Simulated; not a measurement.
# C₂H₄BrClSi: one molecule under many settings

How do the results and run time of C₂H₄BrClSi respond when the settings are drawn wide?

Computed with an electronic-structure code, Gaussian basis. Level: the settings change from run to run.

## (1) The relaxed structure

The geometry comes from an earlier relaxation with PBE0-D4 in a triple-zeta def2 set; it is a stationary point, not always the lowest conformer.

SMILES `C=C[SiH](Cl)Br`, 9 atoms, charge 0, spin multiplicity 1.

Atoms are counted from 1 here; the program's logs count them from 0.

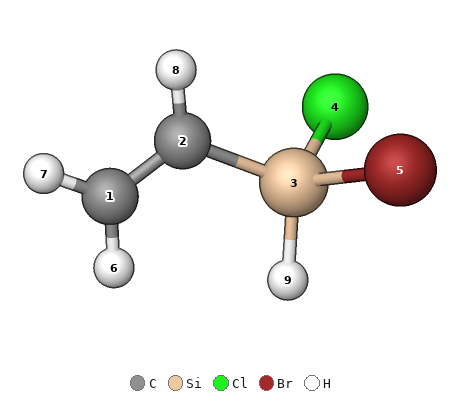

The geometry (carbon grey, silicon light orange, chlorine green, bromine red, hydrogen white); atoms are numbered from 1 in the order of the file.

## (2) PBE0/def2-mTZVPP

Set apart from the defaults: multiplicity 3, restricted open-shell orbitals, finite nuclei.

in.yaml

```yaml
crystal:
  periodic: [false, false, false]
  atoms:
    - {symbol: C, position_ang: [-1.391655, -0.751319, -0.197571]}
    - {symbol: C, position_ang: [-0.613618, 0.143249, 0.405514]}
    - {symbol: Si, position_ang: [1.133153, 0.376091, -0.122681]}
    - {symbol: Cl, position_ang: [1.449962, 2.307820, -0.722898]}
    - {symbol: Br, position_ang: [2.505274, -0.059597, 1.560011]}
    - {symbol: H, position_ang: [-1.028598, -1.367339, -1.015820]}
    - {symbol: H, position_ang: [-2.424789, -0.909870, 0.097355]}
    - {symbol: H, position_ang: [-1.012428, 0.740427, 1.222091]}
    - {symbol: H, position_ang: [1.471098, -0.525862, -1.243001]}
basis:
  gaussian: {orbitals: def2-mTZVPP, nuclear_model: gaussian}
magnetization: {spin_polarized: false, initial_magnetization: 2}
hamiltonian: {xc: {name: PBE0}}
output: {forces: true}
```

Started as:

```sh
> dft run in.yaml --threads 4 --pin off --events-out ev --progress --plain --max-ram 10444MiB
```

Standard output, shortened:

```text
Functional definition: PBE0
  name "PBE0"
  cite "Adamo & Barone, J. Chem. Phys. 110, 6158 (1999) doi:10.1063/1.478522"
  cite "Perdew, Burke & Ernzerhof, Phys. Rev. Lett. 77, 3865 (1996) doi:10.1103/PhysRevLett.77.3865"
  parent pbe
[...]
1355 factors; integrals over basis functions are off by at most 1.2e-3 eV
[...]
mean field -92566.29650045 eV, -3401.7486527022 hartree, gradient 8.4e-5 eV, S^2 2.000000; 1 other end points of the search recorded, 0 dependent functions left out
[...]
reference -92566.29653186 eV, -3401.7486538565 hartree; 42, 40 occupied and 106, 108 virtual orbitals, 1355 factors
Total energy: -92566.29653186 eV, -3401.7486538565 hartree
Atom 0 at    -1.391655    -0.751319    -0.197571 Å, force    -5.896693    -6.410332    -4.133002 eV/Å
Atom 1 at    -0.613618     0.143249     0.405514 Å, force     5.940937     6.147948     3.843245 eV/Å
Atom 2 at     1.133153     0.376091    -0.122681 Å, force    -0.518385     0.004320     0.236862 eV/Å
Atom 3 at     1.449962     2.307820    -0.722898 Å, force     0.146238     0.341369    -0.111333 eV/Å
Atom 4 at     2.505274    -0.059597     1.560011 Å, force     0.260794    -0.052186     0.223932 eV/Å
Atom 5 at    -1.028598    -1.367339    -1.015820 Å, force    -0.153628    -0.010122     0.061529 eV/Å
Atom 6 at    -2.424789    -0.909870     0.097355 Å, force     0.077687    -0.073954    -0.117233 eV/Å
Atom 7 at    -1.012428     0.740427     1.222091 Å, force     0.157475     0.045648    -0.014643 eV/Å
Atom 8 at     1.471098    -0.525862    -1.243001 Å, force    -0.014425     0.007310     0.010643 eV/Å
Dipole moment:    -0.402328    -0.200676    -0.050434 e Å
```

Run time: 11 s. Hardware: 4 threads of Arm Neoverse V2, shared host; peak memory 0.65 GiB.

Largest force 9.641 eV/Å, dipole 2.17 D.

## (3) revPBE/cc-pVDZ

This run has charge +1, multiplicity 2, a point charge of 0.50 e beside it.

Edit in.yaml of step 2 so:

```diff
@@ -13,5 +13,6 @@
 basis:
-  gaussian: {orbitals: def2-mTZVPP, nuclear_model: gaussian}
-magnetization: {spin_polarized: false, initial_magnetization: 2}
-hamiltonian: {xc: {name: PBE0}}
+  gaussian: {orbitals: cc-pVDZ, point_charges: [{charge: 0.50, position_ang: [5.411, 0.780, 0.574]}]}
+total_charge: 1
+magnetization: {spin_polarized: true, initial_magnetization: 1}
+hamiltonian: {xc: {name: revPBE}}
 output: {forces: true}
```

Same command.

Standard output, shortened:

```text
Functional definition: revPBE
  name "revPBE"
  cite "Zhang & Yang, Phys. Rev. Lett. 80, 890 (1998) doi:10.1103/PhysRevLett.80.890"
  cite "Perdew, Burke & Ernzerhof, Phys. Rev. Lett. 77, 3865 (1996) doi:10.1103/PhysRevLett.77.3865"
[...]
1454 factors; their error is unknown
[...]
mean field -92565.40082722 eV, -3401.7157373181 hartree, gradient 9.5e-6 eV, S^2 0.751918; 8 other end points of the search recorded, 0 dependent functions left out
[...]
reference -92565.40087127 eV, -3401.7157389368 hartree; 41, 40 occupied and 70, 71 virtual orbitals, 1454 factors
Total energy: -92565.40087127 eV, -3401.7157389368 hartree
Atom 0 at    -1.391655    -0.751319    -0.197571 Å, force    -1.795328    -1.969805    -1.400075 eV/Å
Atom 1 at    -0.613618     0.143249     0.405514 Å, force     1.449157     1.951813     1.584904 eV/Å
Atom 2 at     1.133153     0.376091    -0.122681 Å, force     0.263440    -0.376332    -0.734998 eV/Å
Atom 3 at     1.449962     2.307820    -0.722898 Å, force     0.026187     0.808871    -0.085304 eV/Å
Atom 4 at     2.505274    -0.059597     1.560011 Å, force     0.478933    -0.131974     0.797359 eV/Å
Atom 5 at    -1.028598    -1.367339    -1.015820 Å, force     0.105397    -0.331545    -0.559786 eV/Å
Atom 6 at    -2.424789    -0.909870     0.097355 Å, force    -0.592562    -0.198395     0.278314 eV/Å
Atom 7 at    -1.012428     0.740427     1.222091 Å, force    -0.292102     0.494267     0.391385 eV/Å
Atom 8 at     1.471098    -0.525862    -1.243001 Å, force     0.125289    -0.262913    -0.264673 eV/Å
Dipole moment:    -1.395230    -0.402705    -0.367996 e Å
```

Run time: 10 s. Hardware: 4 threads of Arm Neoverse V2, shared host.

Largest force 3.011 eV/Å, ⟨S²⟩ 0.752.

## (4) wPBEh/def2-TZVPP

Options: atoms shaken by 0.03 Å, the search for lower states set to light.

in.yaml

```yaml
crystal:
  periodic: [false, false, false]
  atoms:
    - {symbol: C, position_ang: [-1.401583, -0.782465, -0.235157]}
    - {symbol: C, position_ang: [-0.594824, 0.128451, 0.412943]}
    - {symbol: Si, position_ang: [1.141654, 0.358575, -0.178719]}
    - {symbol: Cl, position_ang: [1.453593, 2.289148, -0.700745]}
    - {symbol: Br, position_ang: [2.455956, -0.045488, 1.582267]}
    - {symbol: H, position_ang: [-1.018264, -1.360950, -1.040565]}
    - {symbol: H, position_ang: [-2.445809, -0.933068, 0.051256]}
    - {symbol: H, position_ang: [-0.992635, 0.720873, 1.196073]}
    - {symbol: H, position_ang: [1.466285, -0.549715, -1.269155]}
basis:
  gaussian: {orbitals: def2-TZVPP}
hamiltonian: {xc: {name: wPBEh}}
scf: {lower_state_search: light}
output: {forces: true}
```

Launched as before.

Standard output, shortened:

```text
Functional definition: wPBEh
  name "wPBEh"
  cite "Heyd, Scuseria & Ernzerhof, J. Chem. Phys. 118, 8207 (2003) doi:10.1063/1.1564060"
  cite "Krukau, Vydrov, Izmaylov & Scuseria, J. Chem. Phys. 125, 224106 (2006) doi:10.1063/1.2404663"
  cite "Heyd & Scuseria, J. Chem. Phys. 120, 7274 (2004) doi:10.1063/1.1668634"
  cite "Ernzerhof & Perdew, J. Chem. Phys. 109, 3313 (1998) doi:10.1063/1.476928"
  cite "Perdew, Burke & Ernzerhof, Phys. Rev. Lett. 77, 3865 (1996) doi:10.1103/PhysRevLett.77.3865"
  parent pbe
[...]
1625 factors; their error is unknown
107 factors; integrals over basis functions are off by at most 3.2e-7 eV
[...]
mean field -92571.88541447 eV, -3401.9540415042 hartree, gradient 1.4e-5 eV, S^2 0.000000; 0 other end points of the search recorded, 0 dependent functions left out
[...]
reference -92571.88545639 eV, -3401.9540430448 hartree; 41, 41 occupied and 209, 209 virtual orbitals, 1625 factors
Total energy: -92571.88545639 eV, -3401.9540430448 hartree
Atom 0 at    -1.401583    -0.782465    -0.235157 Å, force     0.908085     2.051681     1.857222 eV/Å
Atom 1 at    -0.594824     0.128451     0.412943 Å, force    -0.989412    -2.091954    -2.273476 eV/Å
Atom 2 at     1.141654     0.358575    -0.178719 Å, force    -0.372666    -0.096907     1.103112 eV/Å
Atom 3 at     1.453593     2.289148    -0.700745 Å, force     0.089448     0.389788    -0.281702 eV/Å
Atom 4 at     2.455956    -0.045488     1.582267 Å, force     0.067613    -0.069425    -0.179036 eV/Å
Atom 5 at    -1.018264    -1.360950    -1.040565 Å, force     0.189842    -0.488364    -0.598005 eV/Å
Atom 6 at    -2.445809    -0.933068     0.051256 Å, force     0.308520     0.006557    -0.077697 eV/Å
Atom 7 at    -0.992635     0.720873     1.196073 Å, force    -0.326011     0.485019     0.755866 eV/Å
Atom 8 at     1.466285    -0.549715    -1.269155 Å, force     0.124581    -0.186396    -0.306284 eV/Å
Dipole moment:    -0.397302    -0.193497    -0.161099 e Å
```

Run time: 6.5 s. Hardware: 4 threads of Arm Neoverse V2, shared host; peak memory 0.9 GiB.

Largest force 3.244 eV/Å, dipole 2.26 D.

## (5) PBE0-DH/STO-3G

in.yaml

```yaml
crystal:
  periodic: [false, false, false]
  atoms:
    - {symbol: C, position_ang: [-1.391655, -0.751319, -0.197571]}
    - {symbol: C, position_ang: [-0.613618, 0.143249, 0.405514]}
    - {symbol: Si, position_ang: [1.133153, 0.376091, -0.122681]}
    - {symbol: Cl, position_ang: [1.449962, 2.307820, -0.722898]}
    - {symbol: Br, position_ang: [2.505274, -0.059597, 1.560011]}
    - {symbol: H, position_ang: [-1.028598, -1.367339, -1.015820]}
    - {symbol: H, position_ang: [-2.424789, -0.909870, 0.097355]}
    - {symbol: H, position_ang: [-1.012428, 0.740427, 1.222091]}
    - {symbol: H, position_ang: [1.471098, -0.525862, -1.243001]}
basis:
  gaussian: {orbitals: STO-3G}
hamiltonian: {xc: {name: PBE0-DH}}
output: {forces: true}
```

Launched as before.

Standard output, shortened:

```text
Functional definition: PBE0-DH
  name "PBE0-DH"
  cite "Brémond & Adamo, J. Chem. Phys. 135, 024106 (2011) doi:10.1063/1.3604569"
  cite "Perdew, Burke & Ernzerhof, Phys. Rev. Lett. 77, 3865 (1996) doi:10.1103/PhysRevLett.77.3865"
[...]
564 factors; integrals over basis functions are off by at most 3.4e-5 eV
[...]
mean field -91551.01696163 eV, -3364.4378178317 hartree, gradient 4.6e-6 eV, S^2 0.000000; 0 other end points of the search recorded, 0 dependent functions left out
21 core orbitals not correlated: weight in the atoms' cores, before any rotation towards them, 0.999 or more for the frozen orbitals, at most 0.000 for the correlated occupied ones
reference -91551.01697287 eV, -3364.4378182448 hartree; 20, 20 occupied and 9, 9 virtual orbitals, 564 factors
second order -5.84020679 eV of doubles, -0.00000000 eV of singles
[...]
Total energy: -91551.74699872 eV, -3364.4646461999 hartree
Atom 0 at    -1.391655    -0.751319    -0.197571 Å, force     0.213249     0.293179     0.221791 eV/Å
Atom 1 at    -0.613618     0.143249     0.405514 Å, force    -0.064370    -0.164220    -0.293903 eV/Å
Atom 2 at     1.133153     0.376091    -0.122681 Å, force     0.448856    -1.663746     0.057527 eV/Å
Atom 3 at     1.449962     2.307820    -0.722898 Å, force     0.117882     1.074236    -0.419238 eV/Å
Atom 4 at     2.505274    -0.059597     1.560011 Å, force    -0.123605     0.017384    -0.155170 eV/Å
Atom 5 at    -1.028598    -1.367339    -1.015820 Å, force     0.009970    -0.185882    -0.217947 eV/Å
Atom 6 at    -2.424789    -0.909870     0.097355 Å, force    -0.285336    -0.084953     0.060716 eV/Å
Atom 7 at    -1.012428     0.740427     1.222091 Å, force    -0.057727     0.095832     0.121979 eV/Å
Atom 8 at     1.471098    -0.525862    -1.243001 Å, force    -0.258919     0.618171     0.624245 eV/Å
Dipole moment:    -0.410940    -0.454504    -0.117540 e Å
```

Wall time 1.4 s (4 threads of Arm Neoverse V2, shared host).

Largest force 1.724 eV/Å, dipole 3.00 D.

(Part 1 of 2 ends here.)
